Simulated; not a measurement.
# Charge state 0 of N_F in KAsF6 (R-3)

Wanted: the geometry of N_F at charge 0 in KAsF6 (R-3), and the states that it brings. We take a cell of 64 host atoms with 1 F taken out and 1 N put in.

Calculated with an electronic-structure code; plane-wave PAW DFT, PBEsol; relaxation and single points of a defect supercell.

**1. Set-up**

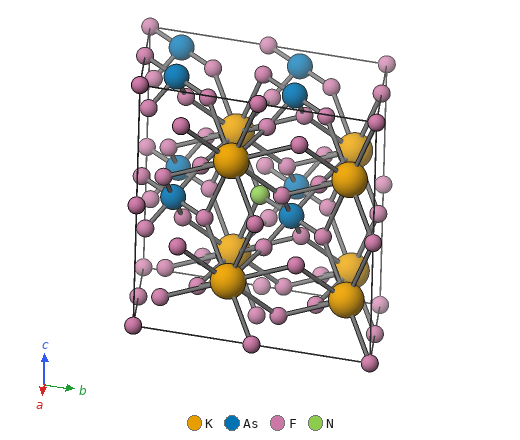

The cell as given, slightly off an axis (potassium orange, arsenic blue, fluorine pink, nitrogen green). Bonds to atoms that aren't drawn are left out. Some periodic images of atoms are drawn too.

The cell holds 64 atoms: 8 K, 8 As, 47 F and 1 N. Its edges and angles: a = 9.871 Å, b = 9.871 Å, c = 9.871 Å, α = 98.2°, β = 98.2°, γ = 98.2°. It derives from KAsF6 (space group R-3). Nearest the centre at fractional (0.388, 0.361, 0.538): N14 at 0.00 Å, As58 at 1.75 Å, F23 at 2.46 Å, F37 at 2.46 Å, F32 at 2.50 Å, F43 at 2.50 Å, K9 at 2.91 Å, F11 at 2.93 Å.

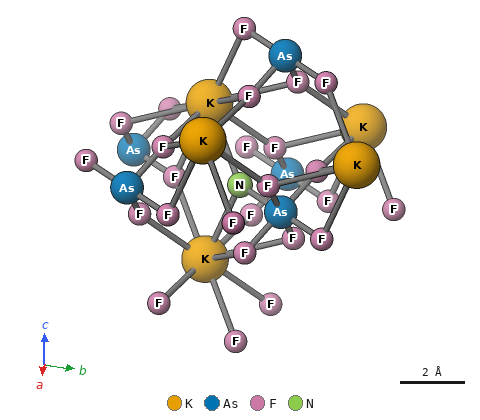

The atoms within 5 Å of the centre.

As a file:

```xyz
64
Lattice="7.4595 4.3068 4.8216 -7.4595 4.3068 4.8216 0.0000 -8.6135 4.8216" Properties=species:S:1:pos:R:3 pbc="T T T"
K     0.0000    0.0000    3.6162
As    0.0000    0.0000    0.0000
F    -2.4125    1.6239    3.4377
F    -0.2001   -2.9012    3.4377
F    -2.6126   -1.2774    3.7947
F     0.2001    2.9012    3.7947
F     2.4125   -1.6239    3.7947
F     2.6126    1.2774    3.4377
K     0.0000   -4.3068    6.0271
As    0.0000   -4.3068    2.4108
F    -2.4125   -2.6829    5.8485
F    -0.2001   -7.2080    5.8485
F    -2.6126   -5.5841    6.2056
N     0.2001   -1.4055    6.2056
F     2.4125   -5.9306    6.2056
F     2.6126   -3.0294    5.8485
K    -3.7298    2.1534    6.0271
As   -3.7298    2.1534    2.4108
F    -6.1423    3.7773    5.8485
F    -3.9298   -0.7478    5.8485
F    -6.3423    0.8760    6.2056
F    -3.5297    5.0546    6.2056
F    -1.3173    0.5295    6.2056
F    -1.1172    3.4307    5.8485
K    -3.7298   -2.1534    8.4379
As   -3.7298   -2.1534    4.8216
F    -6.1423   -0.5295    8.2594
F    -3.9298   -5.0546    8.2594
F    -6.3423   -3.4307    8.6164
F    -3.5297    0.7478    8.6164
F    -1.3173   -3.7773    8.6164
F    -1.1172   -0.8760    8.2594
K     3.7298    2.1534    6.0271
As    3.7298    2.1534    2.4108
F     1.3173    3.7773    5.8485
F     3.5297   -0.7478    5.8485
F     1.1172    0.8760    6.2056
F     3.9298    5.0546    6.2056
F     6.1423    0.5295    6.2056
F     6.3423    3.4307    5.8485
K     3.7298   -2.1534    8.4379
As    3.7298   -2.1534    4.8216
F     1.3173   -0.5295    8.2594
F     3.5297   -5.0546    8.2594
F     1.1172   -3.4307    8.6164
F     3.9298    0.7478    8.6164
F     6.1423   -3.7773    8.6164
F     6.3423   -0.8760    8.2594
K     0.0000    4.3068    8.4379
As    0.0000    4.3068    4.8216
F    -2.4125    5.9306    8.2594
F    -0.2001    1.4055    8.2594
F    -2.6126    3.0294    8.6164
F     0.2001    7.2080    8.6164
F     2.4125    2.6829    8.6164
F     2.6126    5.5841    8.2594
K     0.0000    0.0000   10.8487
As    0.0000    0.0000    7.2325
F    -2.4125    1.6239   10.6702
F    -0.2001   -2.9012   10.6702
F    -2.6126   -1.2774   11.0272
F     0.2001    2.9012   11.0272
F     2.4125   -1.6239   11.0272
F     2.6126    1.2774   10.6702
```

The host's dielectric constants go in as inputs: (1.98, 1.98, 2.03) for the electrons alone, (8.00, 8.00, 5.61) with the ions, computed on the host (DFPT, PBEsol).

The cell's shortest repeat is 9.9 Å.

The total moment is held at 2 μB.

**2. Relaxation, PBEsol**

Each atom starts 0.05 Å or so off its site in a random direction. Forces are taken at one point at (¼, ¼, ¼). The moment is locked at 2 μB to get this spin state; other moments, where tried, are runs of their own.

File q0_M2.relax/input.yaml:

```yaml
crystal:
  lattice:
    - [3.72977323, 2.15338558, 2.41082324]
    - [-3.72977323, 2.15338558, 2.41082324]
    - [0.0, -4.30677116, 2.41082324]
  atoms:
    - { symbol: K, position: [0.5, 0.5, 0.5] }
    - { symbol: As, position: [0.0, 0.0, 0.0] }
    - { symbol: F, position: [0.27758829, 0.92441315, 0.22395147] }
    - { symbol: F, position: [0.22395147, 0.27758829, 0.92441315] }
    - { symbol: F, position: [0.07558685, 0.77604853, 0.72241171] }
    - { symbol: F, position: [0.77604853, 0.72241171, 0.07558685] }
    - { symbol: F, position: [0.72241171, 0.07558685, 0.77604853] }
    - { symbol: F, position: [0.92441315, 0.22395147, 0.27758829] }
  supercell: [2, 2, 2]
  defects: [{ substitution: { at: 13, symbol: "N" } }]
basis:
  ecutwfc: 420
  xc_grid: 2
hamiltonian:
  xc: pbesol
kpoints:
  mp_grid: { grid: [1, 1, 1], shift: [0.25, 0.25, 0.25] }
magnetization:
  spin_polarized: true
  initial_magnetization: 2
  spin_locking: { lock_magnetization: hard }
scf:
  occupations: { method: fixed }
  max_iter: 60
output:
  forces: true
  charged_corrections: { epsilon: [1.98, 1.98, 2.03], static_epsilon: [8.0, 8.0, 5.61] }
relax:
  f_tol: 0.02
  max_steps: 80
  random_displacement: { amplitude: 0.05, seed: 8429 }
checkpoint:
  write: "../q0_M2.relax.run"
  compress: false
  write_wavefunctions: true
  write_every: 100000
```

Started as:

```bash
> dft run input.yaml --threads 4 --pin off --max-ram 6594MiB --backend cpu --events-out ev --progress --plain --runs-dir out
```

Numbers of over 12 decimals in the logs are rounded to 6 here.

Log:

```text
[... repeated set-up lines and file paths are left out, and long positions are rounded to six places ...]
Engine: dft, aarch64-unknown-linux-gnu
Pseudopotentials: kind: paw
Pseudopotential: K, paw, valence charge 9, recommended cutoff 420 eV (normal), K.paw
Pseudopotential: As, paw, valence charge 15, recommended cutoff 420 eV (normal), As.paw
Pseudopotential: F, paw, valence charge 7, recommended cutoff 420 eV (normal), F.paw
Pseudopotential: N, paw, valence charge 5, recommended cutoff 420 eV (normal), N.paw
Functional definition: PBEsol
  exchange = pbesol_x
  correlation = pbesol_c
Crystal: 64 atoms, lattice volume = 929.417 Å³
Basis set: ecut = 420 eV, 18215 PW (Γ), exchange–correlation on 144×144×144 points (8 copies of the dense FFT grid, shifted against one another)
Bands: 328, of which v1, the nominal top of the filled ones, is band 263 counted from 1 (262 counted from 0)
Symmetry: 1 space group operations
k-points: 1
Non-local potential: K, projectors of the file, l = 0: 3, l = 1: 2, l = 2: 2
Non-local potential: As, projectors of the file, l = 0: 2, l = 1: 2, l = 2: 3, l = 3: 1
Non-local potential: F, projectors of the file, l = 0: 2, l = 1: 2, l = 2: 1
Non-local potential: N, projectors of the file, l = 0: 2, l = 1: 2, l = 2: 1
PAW form: soft (Blöchl's): semilocal exchange-correlation on the pseudo side does not see the compensation charge
PAW frozen core: K, regenerated for the run's functional, and the local potential with it (the file was generated under x = pbe(κ = 0.804, μ = 0.219515), c = pbe(β = 0.066725))
PAW frozen core: As, regenerated for the run's functional, and the local potential with it (the file was generated under x = pbe(κ = 0.804, μ = 0.219515), c = pbe(β = 0.066725))
PAW frozen core: F, regenerated for the run's functional, and the local potential with it (the file was generated under x = pbe(κ = 0.804, μ = 0.219515), c = pbe(β = 0.066725))
PAW frozen core: N, regenerated for the run's functional, and the local potential with it (the file was generated under x = pbe(κ = 0.804, μ = 0.219515), c = pbe(β = 0.066725))
PAW one-centre angular grid: K, 110 points (default); XC on 64 Gauss nodes
PAW one-centre angular grid: As, 590 points (default); XC on 64 Gauss nodes
PAW one-centre angular grid: F, 110 points (default); XC on 64 Gauss nodes
PAW one-centre angular grid: N, 110 points (default); XC on 64 Gauss nodes
Initial density: superposition of atomic densities (chi_scale 0.1, normalization cell, long waves kept (reshape's long-wave potential 0.20 eV rms))
Starting moments: Σ|m| = 2 μB on 64 of 64 sites
Initial wavefunctions: pseudopotential atomic-orbital guess
Functional: x = pbesol(κ = 0.804, μ = 0.123457), c = pbesol(β = 0.046)
SCF iter   1: F=—  HF=-88682.042597 eV  |F-HF|=—  |Δ(HF+E_count)|=         —  Δρ=5.60e-2 (↑5.13e-2 ↓5.60e-2)  dr2=1.14e2  dr2_m=6.98e-1  M=2.000 μB ∫|m|=2.121 μB  β_m=0.30  ethr=3.10e-3  ⟨swp⟩=4.0  Hψ=2376  notcnv=0  defer=118
preconditioner: auto → Resta (q_TF=auto, 2.481 Å⁻¹)  ε∞=3.4  [insulator: Δε(μ)=0.093 eV  Ē_g=16.147 eV  n_scr=230 (ndim 8)  ℏωp=25.3 eV  f_vac=0.113  ε∞_Penn≈3.4]
spin=Collinear: Resta preconditioning applied to the charge; magnetization (m = ρ↑ − ρ↓) channel mixes plain (no charge-response kernel on spin).
SCF iter   2: F=—  HF=-88662.147139 eV  |F-HF|=—  |Δ(HF+E_count)|=    1.99e1  Δρ=3.61e-2 (↑2.87e-2 ↓3.61e-2)  dr2=2.77e1  dr2_m=1.72e0  M=2.000 μB ∫|m|=2.212 μB  β_m=0.36  ethr=3.10e-3  ⟨swp⟩=3.0  Hψ=1174  notcnv=0  defer=125
SCF iter   3: F=—  HF=-88655.179836 eV  |F-HF|=—  |Δ(HF+E_count)|=    6.97e0  Δρ=2.30e-2 (↑1.92e-2 ↓2.30e-2)  dr2=1.23e1  dr2_m=9.56e-1  M=2.000 μB ∫|m|=2.168 μB  β_m=0.67  ethr=3.10e-3  ⟨swp⟩=2.0  Hψ=1048  notcnv=0  defer=122
SCF iter   4: F=—  HF=-88649.754762 eV  |F-HF|=—  |Δ(HF+E_count)|=    5.43e0  Δρ=5.92e-3 (↑5.92e-3 ↓5.88e-3)  dr2=1.26e0  dr2_m=8.03e-3  M=2.000 μB ∫|m|=2.079 μB  β_m=0.66  ethr=2.33e-3  ⟨swp⟩=2.5  Hψ=1077  notcnv=0  defer=124
SCF iter   5: F=—  HF=-88649.368737 eV  |F-HF|=—  |Δ(HF+E_count)|=   3.86e-1  Δρ=2.58e-3 (↑2.37e-3 ↓2.58e-3)  dr2=2.31e-1  dr2_m=3.03e-3  M=2.000 μB ∫|m|=2.073 μB  β_m=0.76  ethr=2.39e-4  ⟨swp⟩=2.5  Hψ=1168  notcnv=0  defer=125
SCF iter   6: F=—  HF=-88649.344482 eV  |F-HF|=—  |Δ(HF+E_count)|=   2.43e-2  Δρ=1.27e-3 (↑1.22e-3 ↓1.27e-3)  dr2=4.74e-2  dr2_m=2.91e-4  M=2.000 μB ∫|m|=2.067 μB  β_m=0.74  ethr=4.40e-5  ⟨swp⟩=2.5  Hψ=961  notcnv=0  defer=126
SCF iter   7: F=—  HF=-88649.341142 eV  |F-HF|=—  |Δ(HF+E_count)|=   3.34e-3  Δρ=5.83e-4 (↑5.40e-4 ↓5.83e-4)  dr2=8.21e-3  dr2_m=1.77e-4  M=2.000 μB ∫|m|=2.065 μB  β_m=0.71  ethr=9.02e-6  ⟨swp⟩=2.5  Hψ=979  notcnv=0  defer=126
SCF iter   8: F=—  HF=-88649.342316 eV  |F-HF|=—  |Δ(HF+E_count)|=   1.17e-3  Δρ=1.76e-4 (↑1.27e-4 ↓1.76e-4)  dr2=8.02e-4  dr2_m=4.50e-5  M=2.000 μB ∫|m|=2.064 μB  β_m=0.73  ethr=1.56e-6  ⟨swp⟩=2.0  Hψ=1164  notcnv=0  defer=126
SCF iter   9: F=—  HF=-88649.342660 eV  |F-HF|=—  |Δ(HF+E_count)|=   3.44e-4  Δρ=8.34e-5 (↑5.39e-5 ↓8.34e-5)  dr2=2.27e-4  dr2_m=9.21e-6  M=2.000 μB ∫|m|=2.064 μB  β_m=0.72  ethr=1.53e-7  ⟨swp⟩=2.0  Hψ=1067  notcnv=0  defer=126
SCF iter  10: F=—  HF=-88649.342682 eV  |F-HF|=—  |Δ(HF+E_count)|=   2.18e-5  Δρ=2.93e-5 (↑2.63e-5 ↓2.93e-5)  dr2=3.58e-5  dr2_m=1.12e-6  M=2.000 μB ∫|m|=2.064 μB  β_m=0.82  ethr=4.31e-8  ⟨swp⟩=2.5  Hψ=980  notcnv=0  defer=126
SCF iter  11: F=-88649.342669 eV  HF=-88649.342676 eV  |F-HF|=7.88e-6  |Δ(HF+E_count)|=   5.43e-6  Δρ=1.51e-5 (↑1.47e-5 ↓1.51e-5)  dr2=9.15e-6  dr2_m=2.72e-8  M=2.000 μB ∫|m|=2.063 μB  ethr=1.90e-9  ⟨swp⟩=4.0  Hψ=1720  notcnv=0
SCF 1 converged in 11 iterations: F = -88649.342669 eV  dr2 = 9.15e-6
  greatest PAW one-centre occupation: 1.000 electrons in one spin orbital (limit 2), on the As atom at site 25 (counted from 0), in its partial waves of l = 2
relax step   1: F+E_penalty+E_count = -88649.34266856 eV  Δ(F+E_penalty+E_count) = +0.000e0 eV  max|allowed force component| = 4.164e0 eV/Å  Δτ_max = 0.0000 Å  (11 SCF iters, dr2 threshold 1.00e-5 eV, accepted)
[... the SCF cycles and remarks between the steps are left out from here to the last step ...]
relax step   2: F+E_penalty+E_count = -88650.22647510 eV  Δ(F+E_penalty+E_count) = -8.838e-1 eV  max|allowed force component| = 2.237e0 eV/Å  Δτ_max = 0.1460 Å  (7 SCF iters, dr2 threshold 1.00e-4 eV, accepted)
relax step   3: F+E_penalty+E_count = -88650.57257931 eV  Δ(F+E_penalty+E_count) = -3.461e-1 eV  max|allowed force component| = 5.353e-1 eV/Å  Δτ_max = 0.1155 Å  (6 SCF iters, dr2 threshold 1.00e-4 eV, accepted)
relax step   4: F+E_penalty+E_count = -88650.61477035 eV  Δ(F+E_penalty+E_count) = -4.219e-2 eV  max|allowed force component| = 6.910e-2 eV/Å  Δτ_max = 0.1507 Å  (7 SCF iters, dr2 threshold 1.79e-5 eV, accepted)
relax step   5: F+E_penalty+E_count = -88650.62124191 eV  Δ(F+E_penalty+E_count) = -6.472e-3 eV  max|allowed force component| = 2.359e-2 eV/Å  Δτ_max = 0.0543 Å  (8 SCF iters, accepted)
SCF iter   1: F=—  HF=-88650.623717 eV  |F-HF|=—  |Δ(HF+E_count)|=         —  Δρ=8.86e-4 (↑8.86e-4 ↓8.78e-4)  dr2=9.80e-3  dr2_m=1.79e-4  M=2.000 μB ∫|m|=2.076 μB  β_m=0.30  ethr=1.91e-5  ⟨swp⟩=5.0  Hψ=1305  notcnv=0  defer=124
SCF iter   2: F=—  HF=-88650.622118 eV  |F-HF|=—  |Δ(HF+E_count)|=   1.60e-3  Δρ=5.96e-4 (↑5.96e-4 ↓5.91e-4)  dr2=4.06e-3  dr2_m=9.56e-5  M=2.000 μB ∫|m|=2.076 μB  β_m=0.56  ethr=1.86e-6  ⟨swp⟩=2.0  Hψ=882  notcnv=0  defer=124
SCF iter   3: F=—  HF=-88650.621264 eV  |F-HF|=—  |Δ(HF+E_count)|=   8.54e-4  Δρ=9.53e-5 (↑9.08e-5 ↓9.53e-5)  dr2=1.26e-4  dr2_m=6.01e-6  M=2.000 μB ∫|m|=2.076 μB  β_m=0.60  ethr=7.73e-7  ⟨swp⟩=2.0  Hψ=1066  notcnv=0  defer=113
SCF iter   4: F=—  HF=-88650.621273 eV  |F-HF|=—  |Δ(HF+E_count)|=   9.87e-6  Δρ=3.64e-5 (↑3.16e-5 ↓3.64e-5)  dr2=2.40e-5  dr2_m=1.29e-6  M=2.000 μB ∫|m|=2.076 μB  β_m=0.66  ethr=2.40e-8  ⟨swp⟩=2.0  Hψ=1065  notcnv=0  defer=113
SCF iter   5: F=—  HF=-88650.621970 eV  |F-HF|=—  |Δ(HF+E_count)|=   6.97e-4  Δρ=1.04e-5 (↑9.38e-6 ↓1.04e-5)  dr2=2.23e-6  dr2_m=1.13e-7  M=2.000 μB ∫|m|=2.076 μB  β_m=0.76  ethr=4.56e-9  ⟨swp⟩=2.0  Hψ=989  notcnv=0  defer=113
SCF iter   6: F=—  HF=-88650.621971 eV  |F-HF|=—  |Δ(HF+E_count)|=   8.83e-7  Δρ=5.59e-6 (↑5.56e-6 ↓5.59e-6)  dr2=7.10e-7  dr2_m=7.49e-9  M=2.000 μB ∫|m|=2.076 μB  β_m=0.67  ethr=4.23e-10  ⟨swp⟩=2.0  Hψ=1065  notcnv=0  defer=113
SCF iter   7: F=-88650.621971 eV  HF=-88650.621971 eV  |F-HF|=3.75e-8  |Δ(HF+E_count)|=   1.17e-8  Δρ=1.47e-6 (↑1.43e-6 ↓1.47e-6)  dr2=5.39e-8  dr2_m=1.07e-9  M=2.000 μB ∫|m|=2.076 μB  ethr=1.90e-11  ⟨swp⟩=2.0  Hψ=2122  notcnv=0
SCF 6 converged in 7 iterations: F = -88650.621971 eV  dr2 = 5.39e-8
relax step   6: F+E_penalty+E_count = -88650.62197084 eV  Δ(F+E_penalty+E_count) = -7.289e-4 eV  max|allowed force component| = 7.276e-3 eV/Å  Δτ_max = 0.0180 Å  (7 SCF iters, accepted)
NSCF: frozen V_eff on 1 k-points
the band table was solved once a step of the walk had ended and its energy, with any forces and stress, was formed, with the checks that follow a solve (2729 applications of the Hamiltonian). They found nothing against the state; [...]
SCF converged after 7 iterations
Stability checked in part: among states of this total moment the steps that led to this state did not find it unstable. No probe was made; neither looks for a lower state of another moment (fixed_total_moment; see scf.lower_state_search)
Magnetization: 2.0000 μB (264.0000 up, 262.0000 down)
Absolute magnetization: 2.0759 μB (∫|ρ↑−ρ↓|, with the PAW one-centre terms)
Spin contamination: 0.0091 ħ² per cell (⟨S²⟩ above its minimum at these occupations)
Per-site moments (μB) at R_I (Å): [(0.00162329, 1.173357), (-8.124613859398983e-7, 0.721955), (-1.9135572413593025e-6, 0.723087), [... 61 left out ...]
Free energy (F): -88650.621971 eV
Harris-Foulkes:  -88650.621971 eV  (|F-HF|=3.75e-8)
Internal energy: -88650.621971 eV  (E = F + TS)
E sigma→0 (E₀):  -88650.621971 eV
Fermi energy:    1.527290 (↑ 1.413278, ↓ 1.527290) eV
--- Per-component energies (eV) ---
  E_band       = -5943.845293
  E_kinetic    = 12662.931636
  E_local      = -58640.910028  (includes V_loc(G=0)·N_el)
  E_nonlocal   = -1655.433523
  E_hartree    = 25030.064880
  E_xc         = -5420.821237
  E_vxc        = -6747.457867  (∫ρ·V_xc dr)
  E_paw        = -29738.200102  (= ΣΔE_a)
  E_vpaw       = -1623.201427  (= ΣTr[D̂ρ^β])
  E_aug_tail   = 0.095642  (compensation charges beyond the density's cutoff)
  E_ewald      = -30898.966653
  E_core_change = 10.617413  (= ΣΔE_core)
  E_smearing   = -0.000000  (= −TS)
  E_closure    = 0.000000  (closes the sum)
  Σ components = -88650.621971   (vs F -88650.621971, Δ=0.00e0)
--- Forces (eV/Å), atoms counted from 1 ---
  atom   1  K     -0.00083285    -0.00435663     0.00300089
  atom   2  As    -0.00024974     0.00050165     0.00024973
  [... 6 atoms left out ...]
  atom   9  K     -0.00017249     0.00292056     0.00157867
  [... 1 atom left out ...]
  atom  11  F     -0.00153766     0.00065919    -0.00186751
  [... 2 atoms left out ...]
  atom  14  N     -0.00006932     0.00263347     0.00490876
  [... 1 atom left out ...]
  atom  16  F     -0.00059428     0.00133928    -0.00009073
  [... 6 atoms left out ...]
  atom  23  F     -0.00104420     0.00085557     0.00021652
  [... 8 atoms left out ...]
  atom  32  F      0.00108489    -0.00089494    -0.00186431
  [... 4 atoms left out ...]
  atom  37  F      0.00054760     0.00171996    -0.00017993
  [... 5 atoms left out ...]
  atom  43  F     -0.00054436    -0.00023898    -0.00020202
  [... 14 atoms left out ...]
  atom  58  As     0.00218581    -0.00711463    -0.00727668
  [... 6 atoms left out ...]
  max |Σ_I F_I| component: 5.15e-5 eV/Å
--- Band table (eV) ---
  k-point 0 ↑: bands = ["-34.5778", "-34.5743", "-34.5561", "-34.5544", [... 320 left out ...] "13.4078", "13.4210", "13.4559", "13.4754"]
  k-point 0 ↓: bands = ["-34.5778", "-34.5743", "-34.5561", "-34.5544", [... 320 left out ...] "13.4218", "13.4304", "13.4669", "13.4867"]
--- Relaxed structure (6 steps of the walk, 6 accepted, 0 SCFs on fresh bases) ---
  F+E_penalty+E_count = -88650.62197084 eV   max|allowed force component| = 7.276e-3 eV/Å
  atoms:
    - { symbol: K, position: [0.248779, 0.251690, 0.240876] }
    - { symbol: As, position: [-0.002531, -0.001143, 0.001596] }
    [... 6 atoms left out ...]
    - { symbol: K, position: [0.238365, 0.239389, 0.758326] }
    [... 1 atom left out ...]
    - { symbol: F, position: [0.142538, 0.463503, 0.611293] }
    [... 2 atoms left out ...]
    - { symbol: N, position: [0.388671, 0.365987, 0.564796] }
    [... 1 atom left out ...]
    - { symbol: F, position: [0.465184, 0.112396, 0.643157] }
    [... 6 atoms left out ...]
    - { symbol: F, position: [0.356177, 0.535172, 0.389261] }
    [... 8 atoms left out ...]
    - { symbol: F, position: [0.475301, 0.631733, 0.637063] }
    [... 4 atoms left out ...]
    - { symbol: F, position: [0.531456, 0.379645, 0.363567] }
    [... 5 atoms left out ...]
    - { symbol: F, position: [0.651583, 0.475332, 0.610720] }
    [... 14 atoms left out ...]
    - { symbol: As, position: [0.502608, 0.504252, 0.501098] }
    [... 6 atoms left out ...]
```

Wall time 3 min (4 threads of Arm Neoverse V2, shared host); peak memory 3.4 GiB.

Step by step:

| step | energy less that of the first step (eV) | largest force component (eV/Å) |
| --- | --- | --- |
| 1 | 0.0000 | 4.1637 |
| 2 | -0.8838 | 2.2374 |
| 3 | -1.2299 | 0.5353 |
| 4 | -1.2721 | 0.0691 |
| 5 | -1.2786 | 0.0236 |
| 6 | -1.2793 | 0.0073 |

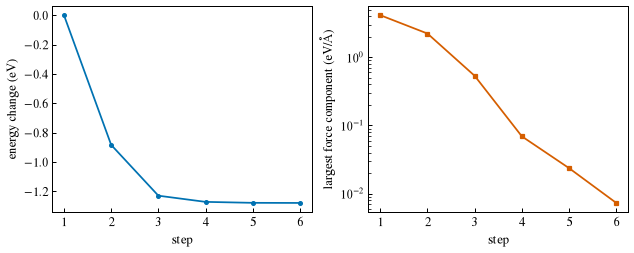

Energy and largest force along the relaxation.

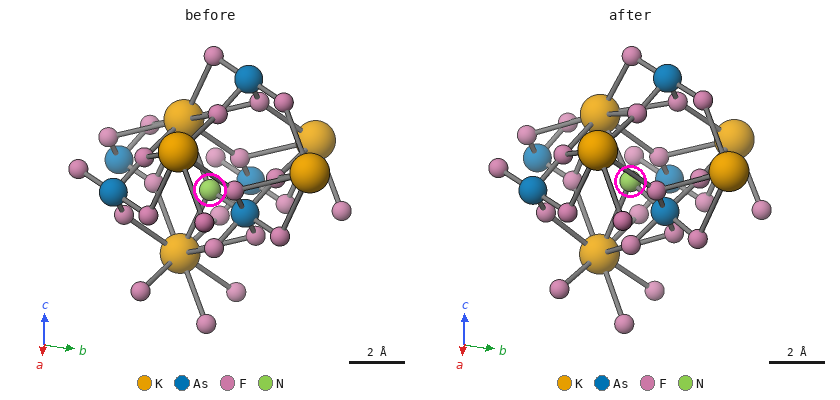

Before and after: the atoms that start within 5 Å of the centre. N14, which moves most, is ringed if it is among them.

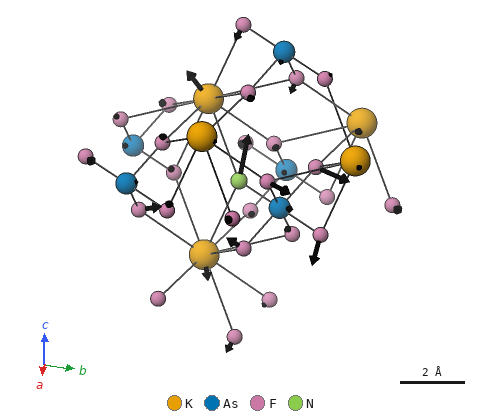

Displacements in the relaxation from the typed sites near the centre, exaggerated, the mean shift taken out; the longest in the cell stands for 0.26 Å.

The atoms that moved most (Å, from the sites as typed, ahead of the random displacement, the mean shift of all atoms taken out):

| atom | dx | dy | dz | length |
| --- | --- | --- | --- | --- |
| N14 | -0.023 | -0.206 | 0.160 | 0.262 |
| F32 | -0.042 | 0.160 | 0.154 | 0.226 |
| F43 | 0.005 | 0.126 | 0.123 | 0.176 |
| K9 | 0.000 | -0.164 | -0.063 | 0.176 |
| F52 | 0.012 | 0.122 | -0.117 | 0.169 |
| F7 | -0.063 | 0.027 | 0.087 | 0.110 |
| F37 | 0.023 | -0.080 | -0.056 | 0.100 |
| K1 | -0.014 | 0.084 | -0.038 | 0.093 |

The largest force component ends at 0.0073 eV/Å, within the tolerance of 0.02 eV/Å. The energy fell by 1.28 eV, counted from the randomly displaced start.

Neighbours of N14 at the end:

| atom | distance (Å) |
| --- | --- |
| As58 | 1.879 |
| F23 | 2.591 |
| F37 | 2.602 |
| F32 | 2.604 |
| F43 | 2.615 |
| F11 | 2.810 |
| F16 | 2.891 |
| K9 | 2.893 |

(Continued in part 2 of 2.)

[Logs are printed without paths, hosts, clocks, repeated set-up lines and the standing remarks that a program may print on its own settings, such as how far it seeks lower states.]

[Hosts, paths, dates, database ids (printed as entryN), source tags and the programs' standing remarks are cut or masked in the printed files.]

[A defect's name tells the site on which it was built; relaxed atoms can leave that site.]

[For some hosts the program warned that the k-mesh of the response run may be too coarse for force constants and the static dielectric constant; such warnings are not shown here.]
